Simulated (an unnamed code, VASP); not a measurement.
**Li2O in two plane-wave programs**

One calculation is typed for both programs; each brings its own data sets and cutoff. How far apart do they land?

Main program and level: unnamed code; plane waves, with VASP 6.6.1 beside it; single point at LDA.

## 1. Starting point

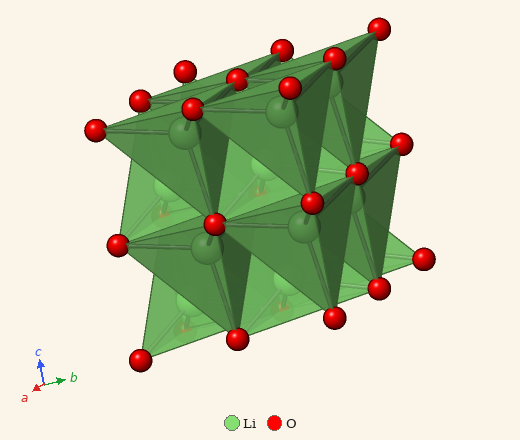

The starting structure, seen slightly off an axis (lithium green, oxygen red). 2×2×2 cells are drawn. Some periodic images of atoms are drawn too.

## 2. The unnamed code: single point, LDA

The unnamed code runs on its default PAW (the set named soft_2) files.

A single point gives forces, pressure and levels at one fixed geometry, so differences don't come from the geometry; what else differs is listed under the comparison.

The input, input.yaml:

```yaml
crystal:
  lattice:
    - [0.0, 2.305, 2.305]
    - [2.305, 0.0, 2.305]
    - [2.305, 2.305, 0.0]
  atoms:
    - { symbol: Li, position: [0.232691, 0.262223, 0.260781] }
    - { symbol: Li, position: [0.732617, 0.761645, 0.7512] }
    - { symbol: O, position: [-0.008949, 0.016263, -0.022768] }
hamiltonian:
  xc: lda
  pseudopotentials: { kind: paw }
kpoints:
  mp_grid: { grid: [8, 8, 8] }
scf:
  occupations: { method: methfessel_paxton, width: 0.01 }
  n_extra_bands: 4
output:
  forces: true
  stress: true
  eigenvalues: true
  write_density: true
  write_potential: true
  elf: true
  volumetric_format: npy
```

Run with:

```console
$ dft run input.yaml --threads 2 --pin off --max-ram 4608MiB --backend cpu --events-out ev --progress --plain --runs-dir out
```

Numbers of over 12 decimals in the logs are rounded to 6 here.

Output:

```text
scf.n_extra_bands = 4 over 6 filled bands (N_el = 12.0): the run solves 10 bands
Engine: dft, aarch64-unknown-linux-gnu
Pseudopotentials: kind: paw
Pseudopotential: Li, paw, valence charge 3, recommended cutoff 420 eV (normal), Li.paw
Pseudopotential: O, paw, valence charge 6, recommended cutoff 420 eV (normal), O.paw
Functional definition: SPW92
  exchange = slater_x
  correlation = pw_c
Crystal: 3 atoms, lattice volume = 24.493 Å³
Basis set: ecut = 420 eV, 531 PW (Γ)
Bands: 10, of which v1, the nominal top of the filled ones, is band 6 counted from 1 (5 counted from 0)
Symmetry: 1 space group operations
Space group: P1 (ITA 1), of the structure as read, at distance tolerance 2.9e-5 Å
k-points: 260 of 512 (time reversal used)
Non-local potential: Li, projectors of the file, l = 0: 3, l = 1: 2, l = 2: 1
Non-local potential: O, projectors of the file, l = 0: 2, l = 1: 2, l = 2: 1
PAW form: soft (Blöchl's): semilocal exchange-correlation on the pseudo side does not see the compensation charge
PAW frozen core: O, regenerated for the run's functional, and the local potential with it (the file was generated under x = pbe(κ = 0.804, μ = 0.219515), c = pbe(β = 0.066725))
PAW one-centre angular grid: Li, 110 points (default); XC on 64 Gauss nodes
PAW one-centre angular grid: O, 110 points (default); XC on 64 Gauss nodes
Initial density: superposition of atomic densities (neutral atoms: chi_scale 0, normalization atom), corrected by the library's trained network
Initial wavefunctions: pseudopotential atomic-orbital guess
Functional: x = slater, c = lda
SCF iter   1: F=—  HF=-961.891112 eV  |F-HF|=—  |Δ(HF+E_count)|=         —  Δρ=1.60e-2  dr2=5.47e-2  ethr=1.77e-3  ⟨swp⟩=5.0  Hψ=14913  notcnv=0
preconditioner: auto → none  [insulator: Δε(μ)=4.556 eV  Ē_g=15.538 eV  σ=0.010 eV  W_gap=1.00  n_scr=8 (ndim 8)  ℏωp=21.2 eV  f_vac=0.000  D(μ)=0.00/eV (n_scr^D=0)  ε∞_Penn≈2.9]
SCF iter   2: F=—  HF=-961.869947 eV  |F-HF|=—  |Δ(HF+E_count)|=   2.12e-2  S|Δr|=    0.00e0  Δρ=5.26e-3  dr2=6.36e-3  ethr=4.56e-4  ⟨swp⟩=2.0  Hψ=5629  notcnv=0
SCF iter   3: F=—  HF=-961.866791 eV  |F-HF|=—  |Δ(HF+E_count)|=   3.16e-3  S|Δr|=    0.00e0  Δρ=6.21e-4  dr2=5.07e-5  ethr=5.30e-5  ⟨swp⟩=2.3  Hψ=5105  notcnv=0
SCF iter   4: F=—  HF=-961.866771 eV  |F-HF|=—  |Δ(HF+E_count)|=   2.01e-5  S|Δr|=    0.00e0  Δρ=5.02e-5  dr2=6.26e-7  ethr=4.23e-7  ⟨swp⟩=1.7  Hψ=3268  notcnv=0
SCF iter   5: F=-961.866771 eV  HF=-961.866771 eV  |F-HF|=5.62e-9  |Δ(HF+E_count)|=   4.95e-8  S|Δr|=    0.00e0  Δρ=9.72e-6  dr2=1.19e-8  ethr=8.33e-10  ⟨swp⟩=7.4  Hψ=15172  notcnv=0
SCF 1 converged in 5 iterations: F = -961.866771 eV  dr2 = 1.19e-8
  greatest PAW one-centre occupation: 1.000 electrons in one spin orbital (limit 2), on the Li atom at site 0 (counted from 0), in its partial waves of l = 0
SCF converged after 5 iterations
Stability not checked: this state was not tested for a lower state beside it, because cold or Methfessel-Paxton smearing, or corrected tetrahedra, fill the levels in a way that the test cannot read (fill_not_monotonic; see scf.lower_state_search)
Free energy (F): -961.866771 eV
Harris-Foulkes:  -961.866771 eV  (|F-HF|=5.62e-9)
Internal energy: -961.866771 eV  (E = F + TS)
E sigma→0 (E₀):  -961.866771 eV
Fermi energy:    5.014586 eV
Step filling:    the computed levels leave a gap of 4.7941 eV = 479.4 smearing widths at the electron count; against every level under it full and every level over it empty, smearing changes F+E_penalty+E_count by +0.00e0 meV and its σ→0 estimate by +0.00e0 meV
--- Per-component energies (eV) ---
  E_band       = -172.731254
  E_kinetic    = 221.219296
  E_local      = -565.698429  (includes V_loc(G=0)·N_el)
  E_nonlocal   = -15.726648
  E_hartree    = 185.407931
  E_xc         = -95.707017
  E_vxc        = -123.510454  (∫ρ·V_xc dr)
  E_paw        = -184.291420  (= ΣΔE_a)
  E_vpaw       = -59.831354  (= ΣTr[D̂ρ^β])
  E_aug_tail   = 0.002628  (compensation charges beyond the density's cutoff)
  E_ewald      = -507.170033
  E_core_change = 0.096921  (= ΣΔE_core)
  E_smearing   = -0.000000  (= −TS)
  E_closure    = 0.000000  (closes the sum)
  Σ components = -961.866771   (vs F -961.866771, Δ=0.00e0)
--- Forces (eV/Å), atoms counted from 1 ---
  atom   1  Li    -0.22930262    -0.20655407     0.10276937
  atom   2  Li    -0.04349420    -0.02327822     0.05993192
  atom   3  O      0.27280218     0.22983661    -0.16270446
  max |Σ_I F_I| component: 5.37e-6 eV/Å
--- Stress (GPa, compression-positive) ---
       -5.866716       0.275981      -0.144485
        0.275981      -5.836272      -0.114945
       -0.144486      -0.114945      -5.812280
  P = ⅓ Tr σ = -5.8384 GPa (-58.384 kbar)
--- Band table (eV; the first three rows and the last of 260) ---
  k-point 0: bands = ["-39.2444", "-38.8671", "-12.5221", "2.5456", "2.5921", "2.6175", "7.8727", "14.2364", "14.2606", "14.2823"]
  k-point 1: bands = ["-39.2277", "-38.8792", "-12.4955", "2.0464", "2.5164", "2.5416", "8.2661", "14.3041", "14.4757", "14.4953"]
  k-point 2: bands = ["-39.1812", "-38.9147", "-12.4273", "1.0151", "2.3423", "2.3712", "9.2255", "14.1352", "14.7533", "14.8006"]
  k-point 259: bands = ["-39.0519", "-39.0290", "-12.2973", "-0.2385", "2.0976", "2.1385", "11.6697", "12.3789", "14.3220", "14.4281"]
```

Run time: 7.2 s. Hardware: 2 threads of Arm Neoverse N1, shared host; peak memory 0.34 GiB.

In the SCF lines HF is the Harris–Foulkes energy and dr2 the Hartree energy of the density residual, in eV; the loop may stop once dr2 is under the threshold and the program's other checks hold. Hψ counts applications of the Hamiltonian.

The run ends at a pressure of -5.84 GPa, with forces up to 0.39 eV/Å.

## 3. VASP: single point, LDA

The same cell, functional (in two slightly different forms), mesh and smearing now go to VASP, with its own data sets and cutoff.

Lines of VASP's logs that name or quote its potential files are left out.

The input, INCAR:

```
SYSTEM = Li2O
PREC = Accurate
ENCUT = 650
EDIFF = 1E-06
NELM = 100
ISMEAR = 1
SIGMA = 0.01
LREAL = .FALSE.
ALGO = Normal
GGA = CA
NBANDS = 12
LORBIT = 11
LWAVE = .FALSE.
LCHARG = .FALSE.
KPAR = 4
ISIF = 2
```

The input, POSCAR:

```
Li2O
1.0
    0.0000000000      2.3050000000      2.3050000000
    2.3050000000      0.0000000000      2.3050000000
    2.3050000000      2.3050000000      0.0000000000
Li O
2 1
Direct
    0.2326910000      0.2622230000      0.2607810000
    0.7326170000      0.7616450000      0.7512000000
   -0.0089490000      0.0162630000     -0.0227680000
```

The input, KPOINTS:

```
Automatic mesh
0
Gamma
8 8 8
0 0 0
```

Potentials, in the order of the species: Li_sv and O (PBE family, release 64).

Run with:

```console
$ mpirun -np 4 vasp_std
```

Output:

```text
[banner, memory and clock lines left out]
running    4 mpi-ranks, on    1 nodes
 distrk:  each k-point on    1 cores,    4 groups
 distr:  one band on    1 cores,    1 groups

 POSCAR found type information on POSCAR LiO
 POSCAR found :  2 types and       3 ions
|                                                                             |
|               ----> ADVICE to this user running VASP <----                  |
|                                                                             |
|     You enforced a specific xc type in the INCAR file but a different       |
|     [... a line on the potential file left out ...]
|     I HOPE YOU KNOW WHAT YOU ARE DOING!                                     |
|                                                                             |

 LDA part: xc-table for (Slater(with rela. corr.)+CA(PZ))
 , standard interpolation
 POSCAR, INCAR and KPOINTS ok, starting setup
 FFT: planning ... GRIDC
 FFT: planning ... GRID_SOFT
 FFT: planning ... GRID
 WAVECAR not read
 entering main loop
       N       E                     dE             d eps       ncg     rms          rms(c)
DAV:   1     0.477559551770E+02    0.47756E+02   -0.67032E+03  6248   0.125E+03
DAV:   2    -0.119624814032E+02   -0.59718E+02   -0.56859E+02  7388   0.252E+02
DAV:   3    -0.172932571887E+02   -0.53308E+01   -0.52849E+01 11668   0.555E+01
DAV:   4    -0.173593570050E+02   -0.66100E-01   -0.66089E-01  7300   0.711E+00
DAV:   5    -0.173599742351E+02   -0.61723E-03   -0.61608E-03  8960   0.529E-01    0.699E+00
DAV:   6    -0.158135217765E+02    0.15465E+01   -0.78909E+00  6428   0.156E+01    0.289E+00
DAV:   7    -0.157484046916E+02    0.65117E-01   -0.23334E-01  7384   0.351E+00    0.143E+00
DAV:   8    -0.157212070758E+02    0.27198E-01   -0.72951E-02  7256   0.258E+00    0.355E-01
DAV:   9    -0.157201072318E+02    0.10998E-02   -0.74154E-03  8024   0.785E-01    0.114E-01
DAV:  10    -0.157202728533E+02   -0.16562E-03   -0.46928E-04  7508   0.209E-01    0.715E-02
DAV:  11    -0.157202040214E+02    0.68832E-04   -0.12166E-04  6916   0.126E-01    0.623E-03
DAV:  12    -0.157202054873E+02   -0.14659E-05   -0.72649E-06  8956   0.279E-02    0.123E-03
DAV:  13    -0.157202055103E+02   -0.23021E-07   -0.41553E-07  3732   0.654E-03
   1 F= -.15720206E+02 E0= -.15720206E+02  d E =0.293322-140
```

From OUTCAR (step 3):

```text
ion  position               nearest neighbor table
   1  0.233  0.262  0.261-   3 1.91   3 2.01   3 2.02   3 2.05   2 2.28   2 2.28   2 2.30   2 2.31
                             2 2.33   2 2.33
   2  0.733  0.762  0.751-   3 1.97   3 1.97   3 1.98   3 2.06   1 2.28   1 2.28   1 2.30   1 2.31
                             1 2.33   1 2.33
   3  0.991  0.016  0.977-   1 1.91   2 1.97   2 1.97   2 1.98   1 2.01   1 2.02   1 2.05   2 2.06

  LATTYP: Found a face centered cubic cell.
 ALAT       =     4.6100000000

 Subroutine GETGRP returns: Found  1 space group operations
 (whereof  1 operations were pure point group operations)

The static configuration has the point symmetry C_1 .

 Found    260 irreducible k-points:

   k-points           NKPTS =    260   k-points in BZ     NKDIM =    260   number of bands    NBANDS=     12

   dimension x,y,z NGX =    28 NGY =   28 NGZ =   28
   dimension x,y,z NGXF=    56 NGYF=   56 NGZF=   56

   ENCUT  =  650.0 eV  47.77 Ry    6.91 a.u.   6.78  6.78  6.78*2*pi/ulx,y,z

   NELECT =      12.0000    total number of electrons

 k-points in reciprocal lattice and weights: Automatic mesh
   0.00000000  0.00000000  0.00000000       0.002
   0.12500000  0.00000000  0.00000000       0.004
   0.00000000  0.12500000  0.00000000       0.004
   0.00000000  0.00000000  0.12500000       0.004
   0.12500000  0.12500000  0.12500000       0.004
   0.25000000  0.00000000  0.00000000       0.004
   0.00000000  0.25000000  0.00000000       0.004
   0.00000000  0.00000000  0.25000000       0.004
   0.25000000  0.25000000  0.25000000       0.004
[...]
0.25000000 -0.25000000  0.50000000       0.004
   0.50000000  0.25000000 -0.25000000       0.004

 average (electrostatic) potential at core
       1 -59.6840       2 -59.6874       3 -70.9440

 E-fermi :   1.1971

 k-point     1 :       0.0000    0.0000    0.0000
  band No.  band energies     occupation
    ...
      2     -40.3584      2.00000
      3     -14.1093      2.00000
      4       0.9469      2.00000
      5       0.9935      2.00000
      6       1.0188      2.00000
      7       6.2882      0.00000
      8      12.5695      0.00000
      9      12.5938      0.00000
     10      12.6154      0.00000
     11      19.5735      0.00000
    ...

 k-point     2 :       0.1250    0.0000    0.0000
  band No.  band energies     occupation
    ...
      2     -40.3706      2.00000
      3     -14.0802      2.00000
      4       0.4653      2.00000
      5       0.8865      2.00000
      6       0.9433      2.00000
      7       6.6900      0.00000
      8      12.5050      0.00000
      9      12.7975      0.00000
     10      12.9589      0.00000
     11      18.3339      0.00000
    ...

 k-point     3 :       0.0000    0.1250    0.0000
  band No.  band energies     occupation
    ...
      2     -40.3706      2.00000
      3     -14.0802      2.00000
      4       0.4642      2.00000
      5       0.8903      2.00000
      6       0.9411      2.00000
      7       6.6900      0.00000
      8      12.4970      0.00000
      9      12.7996      0.00000
     10      12.9657      0.00000
     11      18.3310      0.00000
    ...

  Total       -0.8930798     -0.8879884     -0.8837609      0.0434296     -0.0217811     -0.0261610
  in kB      -58.4195313    -58.0864810    -57.8099502      2.8408847     -1.4247799     -1.7112812
  external PRESSURE =     -58.1053209 kB  Pullay stress =       0.0000000 kB

  energy-cutoff  :      650.00
  volume of cell :       24.49
      direct lattice vectors                 reciprocal lattice vectors
     0.000000000  2.305000000  2.305000000    -0.216919740  0.216919740  0.216919740
     2.305000000  0.000000000  2.305000000     0.216919740 -0.216919740  0.216919740
     2.305000000  2.305000000  0.000000000     0.216919740  0.216919740 -0.216919740

 POSITION                                       TOTAL-FORCE (eV/Angst)
 -----------------------------------------------------------------------------------
      1.20552      1.13745      1.14078        -0.236380     -0.212625      0.107028
      3.48711      3.42020      3.44427        -0.047220     -0.026140      0.062143
      2.29001      4.53689      2.32186         0.283601      0.238765     -0.169171
 -----------------------------------------------------------------------------------
    total drift:                               -0.000035     -0.000002      0.000042

  FREE ENERGIE OF THE ION-ELECTRON SYSTEM (eV)
  ---------------------------------------------------
  free  energy   TOTEN  =       -15.7202055103 eV

  energy  without entropy=      -15.7202055103  energy(sigma->0) =      -15.72020551

 total charge
# of ion       s       p       d       tot
------------------------------------------
    1        2.038   0.112   0.000   2.150
    2        2.038   0.111   0.000   2.149
    3        1.517   3.478   0.000   4.995
--------------------------------------------------
tot          5.592   3.701   0.000   9.293

[... 3 further parts left out ...]
```

The run ends at a pressure of -5.81 GPa, with forces up to 0.41 eV/Å.

## 4. Comparison

Known differences besides the PAW data sets themselves: the two LDA forms differ slightly; the cutoff is 420 eV in the unnamed code and 650 eV in VASP; the unnamed code makes its cores anew for this functional, VASP keeps those of its PBE data sets. Total energies have different zeros and are not compared.

Both answers:

| quantity | unnamed code | VASP | difference |
| --- | --- | --- | --- |
| pressure (GPa) | -5.84 | -5.81 | -0.03 |
| gap on the k mesh (eV) | 4.794 | 4.778 | +0.016 |

Forces (eV/Å; atoms numbered as in POSCAR):

| atom | unnamed code x, y, z | VASP x, y, z |
| --- | --- | --- |
| Li1 | -0.229, -0.207, 0.103 | -0.236, -0.213, 0.107 |
| Li2 | -0.043, -0.023, 0.060 | -0.047, -0.026, 0.062 |
| O3 | 0.273, 0.230, -0.163 | 0.284, 0.239, -0.169 |

The forces differ by 6.4 meV/Å r.m.s., which is 3.6 % of the r.m.s. force of 0.18 eV/Å (both taken over all components). The unnamed code's pressure holds a Pulay correction of 0.69 GPa; VASP's holds none.

## 5. Summary of results

```json
{
 "r.m.s. force difference (single point, LDA)": "6.4 meV/Å"
}
```

What this shows: The r.m.s. force difference is 6.4 meV/Å (single point, LDA), within the 12 meV/Å picked in this series as the mark of a large difference. How closely two codes agree says nothing of how well the functional describes the real material.

[Lines on the potential files, build, host, timing and source positions are cut from VASP's logs without a mark.]

[Logs are printed without paths, hosts, clocks, repeated set-up lines and the standing remarks that a program may print on its own settings, such as how far it seeks lower states.]

[Hosts, paths, dates, database ids (printed as entryN), source tags and the programs' standing remarks are cut or masked in the printed files.]
